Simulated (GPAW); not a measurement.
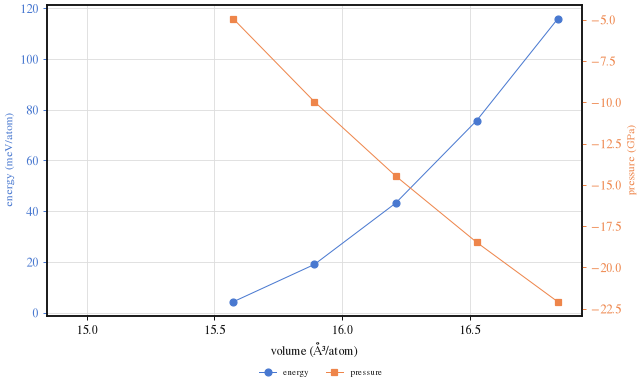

The plot gives the computed energy and pressure against volume for Mo, space group Im-3m (No. 229).

Cell as given: a = 2.743 Å, b = 2.743 Å, c = 2.743 Å, α = 109.47°, β = 109.47°, γ = 109.47°; 1 atom.

Method: PAW DFT in plane waves, on a grid or in atomic orbitals, no spin polarisation; energies at scaled volumes of the given cell, shape and fractions fixed, counted from the fit's minimum, third-order Birch-Murnaghan fit (GPAW 26.7.0). Level: PBEsol.

| setting | value |
| --- | --- |
| k mesh | 12×12×12 |
| occupations | Fermi–Dirac |
| smearing width | 0.05 eV |
| potentials | PAW data sets made by gpaw setup for the functional |
| wave cutoff | 600 eV |
| program settings | basis pw |

The points at volume 14.94 Å³/atom and 15.26 Å³/atom are left out of the plot. What values does the calculation give there?

```csv
volume (Å³/atom),energy (meV/atom),pressure (GPa)
14.94,8,6.88
15.26,0,0.64
```

Time and hardware: the PBEsol equation of state behind this needed 54 s (wall time) on one thread of Arm Neoverse V2. The host was shared with other jobs.
